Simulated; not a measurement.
# Magnetic state of KFeF3 from several starts

Does KFeF3 prefer parallel or opposed moments?

Method: PBEsol with U = 4.5 eV on Fe d; plane-wave spin-polarised DFT, collinear, default PAW files, self-consistent single point.

## Step 1: The starting structure

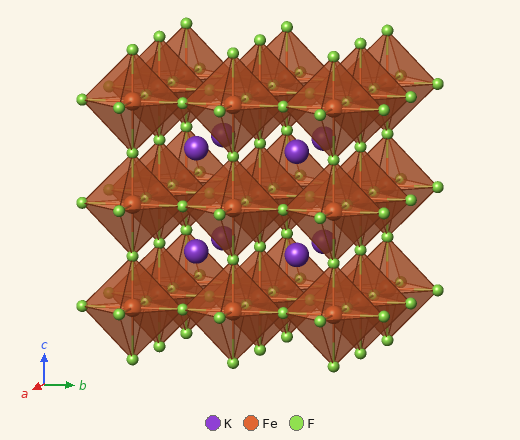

The cell as given, slightly off an axis (potassium purple, iron orange, fluorine green). 2×2×2 cells are drawn. Some periodic images of atoms are drawn too.

## Step 2: Start 1: ferro +

The density is converged from the given moments; the state reached depends on that start.

All moments start parallel, the simplest order.

The input, input.yaml:

```yaml
crystal:
  lattice:
    - [4.1198, 0.0, 0.0]
    - [0.0, 4.1198, 0.0]
    - [0.0, 0.0, 4.1198]
  atoms:
    - { symbol: K, position: [0.5, 0.5, 0.5] }
    - { symbol: Fe, position: [0.0, 0.0, 0.0], spin: 4.0 }
    - { symbol: F, position: [0.5, 0.0, 0.0] }
    - { symbol: F, position: [0.0, 0.5, 0.0] }
    - { symbol: F, position: [0.0, 0.0, 0.5] }
magnetization:
  spin_polarized: true
kpoints:
  mp_grid: { grid: [8, 8, 8] }
hamiltonian:
  xc: pbesol
  hubbard: { sites: [{ species: Fe, l: d, u_eff: 4.5 }] }
scf:
  occupations: { method: fermi_dirac, width: 0.1 }
checkpoint:
  write: ground.run
  compress: false
  write_wavefunctions: false
  write_every: 100000
```

The run is started by

```bash
$ dft run input.yaml --threads 8 --pin off --max-ram 15360MiB --backend cpu --events-out ev --progress --plain --runs-dir out
```

Numbers of over 12 decimals in the logs are rounded to 6 here.

Output:

```text
K: projections on atomic orbitals take those of the free atom [Ne] 3s2 3p6 4s1, of charge +0.00 (hamiltonian.pseudopotentials.projection_atoms); the dataset's partial waves leave at most 2.3e-7 of an orbital's norm unspanned inside its sphere
Fe: projections on atomic orbitals take those of the free atom [Ne] 3s2 3p6 3d6 4s2, of charge +0.00 (hamiltonian.pseudopotentials.projection_atoms); the dataset's partial waves leave at most 1.1e-6 of an orbital's norm unspanned inside its sphere
F: projections on atomic orbitals take those of the free atom [He] 2s2 2p5, of charge +0.00 (hamiltonian.pseudopotentials.projection_atoms); the dataset's partial waves leave at most 1.6e-8 of an orbital's norm unspanned inside its sphere
Engine: dft, aarch64-unknown-linux-gnu
Pseudopotentials: kind: paw
Pseudopotential: K, paw, valence charge 9, recommended cutoff 420 eV (normal), K.paw
Pseudopotential: Fe, paw, valence charge 16, recommended cutoff 420 eV (normal), Fe.paw
Pseudopotential: F, paw, valence charge 7, recommended cutoff 420 eV (normal), F.paw
Functional definition: PBEsol
  exchange = pbesol_x
  correlation = pbesol_c
Crystal: 5 atoms, lattice volume = 69.924 Å³
Basis set: ecut = 420 eV, 1357 PW (Γ)
Bands: 30, of which v1, the nominal top of the filled ones, is band 23 counted from 1 (22 counted from 0)
Symmetry: 48 space group operations
Space group: Pm-3m (ITA 221), of the structure as read, at distance tolerance 4.1e-5 Å
Magnetic group: BNS 221.92 (UNI 1594), of the structure as read, at distance tolerance 4.1e-5 Å
k-points: 35 of 512
Non-local potential: K, projectors of the file, l = 0: 3, l = 1: 2, l = 2: 2
Non-local potential: Fe, projectors of the file, l = 0: 3, l = 1: 2, l = 2: 3, l = 3: 1
Non-local potential: F, projectors of the file, l = 0: 2, l = 1: 2, l = 2: 1
PAW form: soft (Blöchl's): semilocal exchange-correlation on the pseudo side does not see the compensation charge
PAW frozen core: K, regenerated for the run's functional, and the local potential with it (the file was generated under x = pbe(κ = 0.804, μ = 0.219515), c = pbe(β = 0.066725))
PAW frozen core: Fe, regenerated for the run's functional, and the local potential with it (the file was generated under x = pbe(κ = 0.804, μ = 0.219515), c = pbe(β = 0.066725))
PAW frozen core: F, regenerated for the run's functional, and the local potential with it (the file was generated under x = pbe(κ = 0.804, μ = 0.219515), c = pbe(β = 0.066725))
PAW one-centre angular grid: K, 110 points (default); XC on 64 Gauss nodes
PAW one-centre angular grid: Fe, 590 points (default); XC on 64 Gauss nodes
PAW one-centre angular grid: F, 110 points (default); XC on 64 Gauss nodes
Initial density: superposition of atomic densities (chi_scale 0.1, normalization cell, long waves kept (reshape's long-wave potential 0.00 eV rms))
Starting moments: Σ|m| = 4 μB on 1 of 5 sites
Initial wavefunctions: pseudopotential atomic-orbital guess
Functional: x = pbesol(κ = 0.804, μ = 0.123457), c = pbesol(β = 0.046)
SCF iter   1: F=—  HF=-8382.244466 eV  |F-HF|=—  |Δ(HF+E_count)|=         —  Δρ=4.14e-1 (↑1.59e-1 ↓4.14e-1)  dr2=1.95e2  dr2_m=1.54e1  M=1.205 μB ∫|m|=1.210 μB  β_m=0.30  ethr=3.10e-3  ⟨swp⟩=6.1  Hψ=8897  notcnv=0
preconditioner: auto → Kerker (q_TF=auto, 2.544 Å⁻¹)  [metal: Δε(μ)=0.008 eV  Ē_g=13.545 eV  σ=0.100 eV  W_gap=0.02  n_scr=18 (ndim 8)  ℏωp=26.6 eV  f_vac=0.013  D(μ)=8.74/eV (n_scr^D=122)]
spin=Collinear: Kerker preconditioning applied to the charge; magnetization (m = ρ↑ − ρ↓) channel mixes plain (no charge-response kernel on spin).
SCF iter   2: F=—  HF=-8368.366988 eV  |F-HF|=—  |Δ(HF+E_count)|=    1.39e1  Δρ=1.04e-1 (↑5.41e-2 ↓1.04e-1)  dr2=6.86e0  dr2_m=1.39e0  M=4.121 μB ∫|m|=4.126 μB  β_m=1.00  ethr=3.10e-3  ⟨swp⟩=4.0  Hψ=6059  notcnv=0  defer=70
SCF iter   3: F=—  HF=-8366.704729 eV  |F-HF|=—  |Δ(HF+E_count)|=    1.66e0  Δρ=3.42e-2 (↑3.23e-2 ↓3.42e-2)  dr2=1.84e0  dr2_m=2.68e-3  M=4.012 μB ∫|m|=4.022 μB  β_m=1.00  ethr=3.10e-3  ⟨swp⟩=3.1  Hψ=4976  notcnv=0  defer=7
SCF iter   4: F=—  HF=-8367.074506 eV  |F-HF|=—  |Δ(HF+E_count)|=   3.70e-1  Δρ=1.87e-2 (↑1.87e-2 ↓1.36e-2)  dr2=6.09e-1  dr2_m=1.79e-2  M=4.000 μB ∫|m|=4.008 μB  β_m=0.30  ethr=3.10e-3  ⟨swp⟩=3.4  Hψ=5049  notcnv=0  defer=38
Mixer restart at iter 4: flushing history
spin-set hold released at iteration 4 (site moments contracting): the magnetisation degrees of freedom join the quasi-Newton model from the next iteration; the mixer history was flushed
SCF iter   5: F=—  HF=-8367.068771 eV  |F-HF|=—  |Δ(HF+E_count)|=   5.74e-3  Δρ=7.52e-3 (↑7.52e-3 ↓6.18e-3)  dr2=2.03e-1  dr2_m=5.89e-3  M=4.000 μB ∫|m|=4.013 μB  β_m=0.47  ethr=1.32e-3  ⟨swp⟩=2.5  Hψ=3684  notcnv=0  defer=55
SCF iter   6: F=—  HF=-8367.208959 eV  |F-HF|=—  |Δ(HF+E_count)|=   1.40e-1  Δρ=4.65e-3 (↑3.89e-3 ↓4.65e-3)  dr2=9.55e-2  dr2_m=1.61e-3  M=4.000 μB ∫|m|=4.017 μB  β_m=0.66  ethr=4.42e-4  ⟨swp⟩=2.7  Hψ=3890  notcnv=0  defer=58
SCF iter   7: F=—  HF=-8367.208069 eV  |F-HF|=—  |Δ(HF+E_count)|=   8.89e-4  Δρ=1.77e-3 (↑1.77e-3 ↓1.77e-3)  dr2=2.13e-2  dr2_m=4.42e-5  M=4.000 μB ∫|m|=4.018 μB  β_m=0.83  ethr=2.08e-4  ⟨swp⟩=2.9  Hψ=3758  notcnv=0  defer=57
SCF iter   8: F=—  HF=-8367.202937 eV  |F-HF|=—  |Δ(HF+E_count)|=   5.13e-3  Δρ=1.01e-3 (↑6.86e-4 ↓1.01e-3)  dr2=2.70e-3  dr2_m=9.06e-5  M=4.000 μB ∫|m|=4.017 μB  β_m=0.91  ethr=4.63e-5  ⟨swp⟩=2.2  Hψ=3586  notcnv=0  defer=57
SCF iter   9: F=—  HF=-8367.202235 eV  |F-HF|=—  |Δ(HF+E_count)|=   7.02e-4  Δρ=5.87e-4 (↑5.87e-4 ↓5.73e-4)  dr2=5.47e-4  dr2_m=3.69e-7  M=4.000 μB ∫|m|=4.017 μB  β_m=0.83  ethr=5.86e-6  ⟨swp⟩=2.6  Hψ=3760  notcnv=0  defer=53
[...]
SCF 1 converged in 13 iterations: F = -8367.202141 eV  dr2 = 1.86e-8
  greatest PAW one-centre occupation: 1.005 electrons in one spin orbital (limit 2), on the Fe atom at site 1 (counted from 0), in its partial waves of l = 1
Symmetry: 12 space group operations
k-points: 65 of 512
Initial density: read from a saved state, or passed on in memory by an earlier SCF of this step, an earlier step, the calling program or the single point that the run made first
Starting moments: Σ|m| = 4 μB on 1 of 5 sites; this step starts from the density that it was given
[...]
preconditioner: auto → Resta (q_TF=auto, 2.544 Å⁻¹)  ε∞=4.0  [insulator: Δε(μ)=2.749 eV  Ē_g=15.458 eV  σ=0.100 eV  W_gap=1.00  n_scr=18 (ndim 8)  ℏωp=26.6 eV  f_vac=0.073  D(μ)=0.00/eV (n_scr^D=0)  ε∞_Penn≈4.0]
spin=Collinear: Resta preconditioning applied to the charge; magnetization (m = ρ↑ − ρ↓) channel mixes plain (no charge-response kernel on spin).
[...]
SCF 2 converged in 7 iterations: F = -8368.345382 eV  dr2 = 7.09e-10
  greatest PAW one-centre occupation: 1.006 electrons in one spin orbital (limit 2), on the Fe atom at site 1 (counted from 0), in its partial waves of l = 1
Symmetry: 8 space group operations
k-points: 105 of 512
[...]
spin=Collinear: Resta preconditioning applied to the charge; magnetization (m = ρ↑ − ρ↓) channel mixes plain (no charge-response kernel on spin).
[...]
SCF 3 converged in 7 iterations: F = -8368.364039 eV  dr2 = 4.30e-10
[...]
eigensolver tolerance schedule: the retry pair's looser diagonalisation over-reported the residual by 168921.56 of it (diagonalisation noise at an unbounded share of the residual, at the tolerance the schedule requests for it); recorded, not acted on — ethr = c·dr2/N_el stays at c = 1.0e-1
preconditioner: auto → Resta (q_TF=auto, 2.544 Å⁻¹)  ε∞=4.0  [insulator: Δε(μ)=2.795 eV  Ē_g=15.444 eV  σ=0.100 eV  W_gap=1.00  n_scr=18 (ndim 8)  ℏωp=26.6 eV  f_vac=0.072  D(μ)=0.00/eV (n_scr^D=0)  ε∞_Penn≈4.0]
spin=Collinear: Resta preconditioning applied to the charge; magnetization (m = ρ↑ − ρ↓) channel mixes plain (no charge-response kernel on spin).
SCF iter   2: F=—  HF=-8368.364039 eV  |F-HF|=—  |Δ(HF+E_count)|=   3.83e-7  Δρ=6.26e-7 (↑4.47e-7 ↓6.26e-7)  dr2=8.37e-11  dr2_m=1.50e-10  M=4.000 μB ∫|m|=4.008 μB  β_m=0.40  ethr=1.32e-12  ⟨swp⟩=6.0  Hψ=24980  notcnv=0
SCF iter   3: F=-8368.364039 eV  HF=-8368.364039 eV  |F-HF|=9.09e-12  |Δ(HF+E_count)|=  2.18e-11  Δρ=3.41e-7 (↑3.15e-7 ↓3.41e-7)  dr2=1.83e-11  dr2_m=6.21e-11  M=4.000 μB ∫|m|=4.008 μB  ethr=1.00e-12  ⟨swp⟩=1.0  Hψ=13440  notcnv=0
SCF 4 converged in 3 iterations: F = -8368.364039 eV  dr2 = 1.83e-11
Symmetry: 4 space group operations
k-points: 170 of 512
Initial wavefunctions: those read from a saved state, or passed on in memory by an earlier step or the calling program
iter 1 solved again at ethr=1.00e-12 eV; its pass at ethr=2.17e-6 eV (dr2=1.86e-11 eV) is discarded
SCF iter   1: F=—  HF=-8368.364039 eV  |F-HF|=—  |Δ(HF+E_count)|=         —  Δρ=3.40e-7 (↑3.16e-7 ↓3.40e-7)  dr2=1.86e-11  dr2_m=6.21e-11  M=4.000 μB ∫|m|=4.008 μB  ethr=1.00e-12  ⟨swp⟩=1.0  Hψ=49756  notcnv=0
spin=Collinear: Resta preconditioning applied to the charge; magnetization (m = ρ↑ − ρ↓) channel mixes plain (no charge-response kernel on spin).
SCF iter   2: F=—  HF=-8368.364039 eV  |F-HF|=—  |Δ(HF+E_count)|=   2.59e-9  Δρ=1.32e-5 (↑8.81e-6 ↓1.32e-5)  dr2=1.06e-7  dr2_m=2.58e-8  M=4.000 μB ∫|m|=4.008 μB  ethr=2.17e-6  ⟨swp⟩=1.0  Hψ=35440  notcnv=0
SCF iter   3: F=-8368.364039 eV  HF=-8368.364039 eV  |F-HF|=6.17e-9  |Δ(HF+E_count)|=   4.44e-9  Δρ=2.63e-6 (↑2.63e-6 ↓1.90e-6)  dr2=6.36e-9  dr2_m=5.39e-10  M=4.000 μB ∫|m|=4.008 μB  ethr=2.17e-10  ⟨swp⟩=1.0  Hψ=23210  notcnv=0
an SCF along what the orbitals of the run's state read of its open shells (or to have them read: on a GPU, or by another smearing), with 44 of the crystal's symmetry operations given up (170 k-points in place of 35), reached no lower state that the run goes on to. This is no proof of a minimum
k-points: 150 of 512
iter 1 solved again at ethr=1.00e-12 eV; its pass at ethr=2.17e-6 eV (dr2=1.86e-11 eV) is discarded
SCF iter   1: F=—  HF=-8368.364039 eV  |F-HF|=—  |Δ(HF+E_count)|=         —  Δρ=3.40e-7 (↑3.16e-7 ↓3.40e-7)  dr2=1.86e-11  dr2_m=6.21e-11  M=4.000 μB ∫|m|=4.008 μB  ethr=1.00e-12  ⟨swp⟩=1.0  Hψ=43930  notcnv=0
spin=Collinear: Resta preconditioning applied to the charge; magnetization (m = ρ↑ − ρ↓) channel mixes plain (no charge-response kernel on spin).
SCF iter   2: F=—  HF=-8368.364039 eV  |F-HF|=—  |Δ(HF+E_count)|=   9.50e-8  Δρ=6.02e-6 (↑4.22e-6 ↓6.02e-6)  dr2=3.61e-8  dr2_m=3.05e-9  M=4.000 μB ∫|m|=4.008 μB  ethr=2.17e-10  ⟨swp⟩=2.0  Hψ=38093  notcnv=0
SCF iter   3: F=-8368.364039 eV  HF=-8368.364039 eV  |F-HF|=1.55e-10  |Δ(HF+E_count)|=   9.29e-8  Δρ=7.33e-7 (↑6.39e-7 ↓7.33e-7)  dr2=3.97e-10  dr2_m=9.99e-11  M=4.000 μB ∫|m|=4.008 μB  ethr=1.22e-10  ⟨swp⟩=1.0  Hψ=21208  notcnv=0
an SCF along what the orbitals of the run's state read of its open shells (or to have them read: on a GPU, or by another smearing), with 44 of the crystal's symmetry operations given up (150 k-points in place of 35), reached no lower state that the run goes on to. This is no proof of a minimum
SCF converged after 3 iterations
Magnetization: 4.0000 μB (25.0000 up, 21.0000 down)
Absolute magnetization: 4.0085 μB (∫|ρ↑−ρ↓|, with the PAW one-centre terms)
Spin contamination: 0.0042 ħ² per cell (⟨S²⟩ above its minimum at these occupations)
Per-site moments (μB) at R_I (Å): [(-0.000262859, 1.201670), (3.460378, 0.84970875), (0.056238, 0.84970875), (0.047334, 0.84970875), (0.056238, 0.84970875)]
Free energy (F): -8368.364039 eV
Harris-Foulkes:  -8368.364039 eV  (|F-HF|=9.09e-12)
Internal energy: -8368.364039 eV  (E = F + TS)
E sigma→0 (E₀):  -8368.364039 eV
Entropy (-TS):   -0.000000 eV (-0.000 meV/atom)
Fermi energy:    7.765244 eV
--- Per-component energies (eV) ---
  E_band       = -569.589072
  E_kinetic    = 1210.303094
  E_local      = -5477.216104  (includes V_loc(G=0)·N_el)
  E_nonlocal   = 471.585034
  E_hartree    = 2192.585067
  E_xc         = -481.917813
  E_vxc        = -613.246314  (∫ρ·V_xc dr)
  E_hubbard    = 0.493439  (on-site DFT+U / exact-exchange correction)
  E_vhub       = -12.966477  (the Hubbard potential's part of the band-sum identity)
  E_paw        = -2684.303814  (= ΣΔE_a)
  E_vpaw       = -533.225494  (= ΣTr[D̂ρ^β])
  E_aug_tail   = 0.006869  (compensation charges beyond the density's cutoff)
  E_ewald      = -3600.314225
  E_core_change = 0.414415  (= ΣΔE_core)
  E_smearing   = -0.000000  (= −TS)
  E_closure    = 0.000000  (closes the sum)
  Σ components = -8368.364039   (vs F -8368.364039, Δ=0.00e0)
--- Band table (eV; the first three rows and the last of 210) ---
  k-point 0 ↑: bands = [... 19 lower, 2.3928, 2.5293, 2.6057, 2.6141, 2.6630, 2.9240, 9.0246, 12.9430, ... 3 higher]
  k-point 1 ↑: bands = [... 19 lower, 2.4314, 2.5434, 2.5444, 2.6526, 2.9797, 3.1179, 9.3019, 13.0670, ... 3 higher]
  k-point 2 ↑: bands = [... 19 lower, 2.3662, 2.4930, 2.5820, 2.8431, 3.4218, 3.4993, 10.0560, 13.2963, ... 3 higher]
  k-point 104 ↓: bands = [... 19 lower, 3.0924, 6.2292, 10.2767, 10.3645, 11.5566, 12.2644, 13.0517, 13.1027, ... 3 higher]
Occupation matrices written to <dir>
```

Run time: 70 s. Hardware: 8 threads of Arm Neoverse V1, shared host; peak memory 2 GiB.

Site moment by atom:

```
atom  site moment (μB)
  K1              0.00
 Fe2              3.46
  F3              0.06
  F4              0.05
  F5              0.06
```

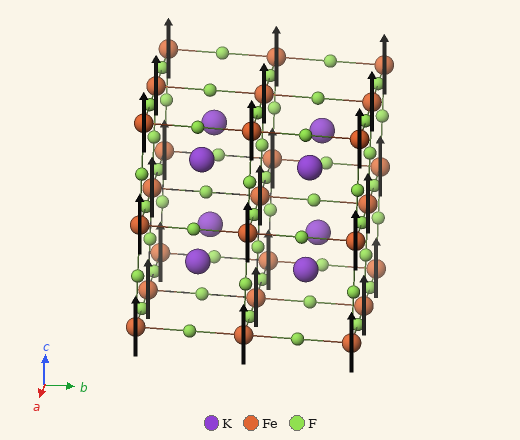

Site moment as arrows, the longest 3.46 μB. Up and down stand for the sign. Arrows give size and sign along the axis of quantisation, drawn up and down the page. 2×2×2 cells are drawn. Some periodic images of atoms are drawn too.

The run ends ferromagnetic, with moments up to 3.46 μB.

## Step 3: Order 2, typed as antiferro q=(0,1/2,1/2) +−

Wavevectors q are in fractions of the reciprocal vectors of the first cell as typed.

Now an order with opposed moments, at the same cutoff and smearing.

To compare like with like, the orbital state of the lowest run so far is carried over.

This order needs a doubled cell of 10 atoms.

The input, input.yaml:

```yaml
crystal:
  lattice:
    - [4.1198, 0.0, 0.0]
    - [0.0, 8.2396, 0.0]
    - [0.0, 4.1198, 4.1198]
  atoms:
    - { symbol: K, position: [0.5, 0.0, 0.5] }
    - { symbol: K, position: [0.5, 0.5, 0.5] }
    - { symbol: Fe, position: [0.0, 0.0, 0.0], spin: 4.0 }
    - { symbol: Fe, position: [0.0, 0.5, 0.0], spin: -4.0 }
    - { symbol: F, position: [0.5, 0.0, 0.0] }
    - { symbol: F, position: [0.5, 0.5, 0.0] }
    - { symbol: F, position: [0.0, 0.25, 0.0] }
    - { symbol: F, position: [0.0, 0.75, 0.0] }
    - { symbol: F, position: [0.0, 0.75, 0.5] }
    - { symbol: F, position: [0.0, 0.25, 0.5] }
magnetization:
  spin_polarized: true
kpoints:
  mp_grid: { grid: [8, 4, 8] }
hamiltonian:
  xc: pbesol
  hubbard:
    occupation_matrices:
      a1_more:
        matrix:
          - [0.9959, 0.0, 0.0, 0.0, 0.0]
          - [0.0, 0.998, 0.0, 0.0, 0.0]
          - [0.0, 0.0, 0.998, 0.0, 0.0]
          - [0.0, 0.0, 0.0, 0.9959, 0.0]
          - [0.0, 0.0, 0.0, 0.0, 0.998]
      a1_less:
        matrix:
          - [0.0799, 0.002, 0.0, -0.0021, 0.0]
          - [0.002, 0.0294, 0.0, 0.0034, 0.0]
          - [0.0, 0.0, 0.5127, 0.0, -0.482]
          - [-0.0021, 0.0034, 0.0, 0.0775, 0.0]
          - [0.0, 0.0, -0.482, 0.0, 0.5127]
    sites:
      - { site: 2, l: d, u_eff: 4.5, starting_ns: [{ spin: up, occupation_matrix: a1_more }, { spin: down, occupation_matrix: a1_less }] }
      - { site: 3, l: d, u_eff: 4.5, starting_ns: [{ spin: up, occupation_matrix: a1_less }, { spin: down, occupation_matrix: a1_more }] }
scf:
  occupations: { method: fermi_dirac, width: 0.1 }
  lower_state_search: "off"
checkpoint:
  write: ground.run
  compress: false
  write_wavefunctions: false
  write_every: 100000
```

Output:

```text
Warning: crystal.symmetry: narrowed to the stabiliser of the occupation matrices — unitary ops 16 → 4, anti-unitary 16 → 4; lowered by the specified shells (site 2, l: d), (site 3, l: d); largest admitted image defect 4.4e-16, smallest excluded 4.8e-1 — at a splitting's scale: the group the occupation matrices' own texture admits
[...]
Crystal: 10 atoms, lattice volume = 139.849 Å³
Basis set: ecut = 420 eV, 2713 PW (Γ)
Bands: 60, of which v1, the nominal top of the filled ones, is band 46 counted from 1 (45 counted from 0)
Symmetry: 4 space group operations
k-points: 86 of 256
[...]
Starting moments: Σ|m| = 8 μB on 2 of 10 sites
[...]
SCF iter   1: F=—  HF=-16763.526994 eV  |F-HF|=—  |Δ(HF+E_count)|=         —  Δρ=2.96e-1 (↑2.96e-1 ↓2.96e-1)  dr2=3.52e2  dr2_m=2.58e1  M=0.000 μB ∫|m|=2.229 μB  β_m=0.30  ethr=3.10e-3  ⟨swp⟩=7.0  Hψ=20954  notcnv=0  defer=140
[...]
SCF iter  18: F=-16736.787566 eV  HF=-16736.787566 eV  |F-HF|=6.57e-8  |Δ(HF+E_count)|=   2.22e-6  Δρ=5.39e-6 (↑5.39e-6 ↓5.39e-6)  dr2=2.38e-8  dr2_m=1.83e-8  M=0.000 μB ∫|m|=7.799 μB  ethr=3.23e-11  ⟨swp⟩=3.8  Hψ=14202  notcnv=0
SCF 1 converged in 18 iterations: F = -16736.787566 eV  dr2 = 2.38e-8
[...]
SCF converged after 18 iterations
Magnetization: 0.0000 μB (46.0000 up, 46.0000 down)
Absolute magnetization: 7.8011 μB (∫|ρ↑−ρ↓|, with the PAW one-centre terms)
[...]
Per-site moments (μB) at R_I (Å): [(1.714270806674168e-16, 1.201670), (-1.714270806674168e-16, 1.201670), (3.442643, 0.84970875), (-3.442643, 0.84970875), (0.053017, 0.84970875), (-0.053017, 0.84970875), (-2.8581547082052346e-17, 0.84970875), (4.297436046561061e-16, 0.84970875), (-1.7083248134592267e-17, 0.84970875), (1.7083248134592107e-17, 0.84970875)]
Free energy (F): -16736.787566 eV
[...]
Internal energy: -16736.787566 eV  (E = F + TS)
E sigma→0 (E₀):  -16736.787566 eV
Entropy (-TS):   -0.000000 eV (-0.000 meV/atom)
Fermi energy:    7.782221 eV
[...]
--- Specified on-site occupations, and those of the state reported ---
  electrons in the specified blocks: 12.3960 specified, 12.4213 found
  site 2 (l=d) ↓: largest change of an orbital's occupation 0.0084; electrons 1.2122 specified, 1.2241 found; spectral distance 0.0079
  site 3 (l=d) ↑: largest change of an orbital's occupation 0.0084; electrons 1.2122 specified, 1.2241 found; spectral distance 0.0079
[...]
Occupation matrices written to <dir>
```

Run time: 14 s. Hardware: 8 threads; peak memory 1.4 GiB.

Site moment by atom:

```
atom  site moment (μB)
  K1              0.00
  K2              0.00
 Fe3              3.44
 Fe4             -3.44
  F5              0.05
  F6             -0.05
  F7              0.00
  F8              0.00
  F9              0.00
 F10              0.00
```

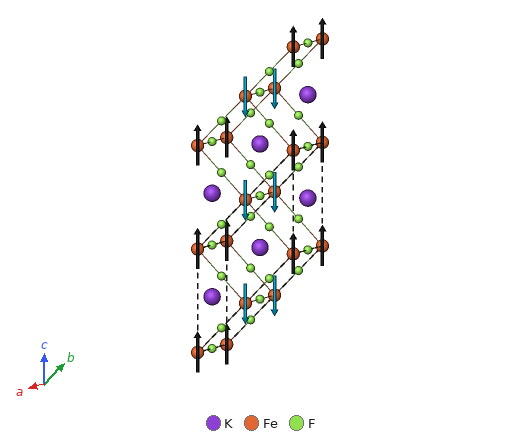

Site moment as arrows, the longest 3.44 μB. Up and down stand for the sign. Arrows give size and sign along the axis of quantisation, drawn up and down the page. The two directions have two colours. 1×1×2 cells are drawn. Some periodic images of atoms are drawn too.

The run ends antiferromagnetic, with moments up to 3.44 μB, 5.95 meV an atom below the first run in free energy.

[end of part 1 of 2]

[Logs and program files are shortened in this print: banners, set-up blocks, solver, clock and traceback lines can be left out without a mark of their own.]

[Logs are printed without paths, hosts, clocks, repeated set-up lines and the standing remarks that a program may print on its own settings, such as how far it seeks lower states.]

[Hosts, paths, dates, database ids (printed as entryN), source tags and the programs' standing remarks are cut or masked in the printed files.]

[Where a cell is said to come from a database of computed structures, the database is the Materials Project.]
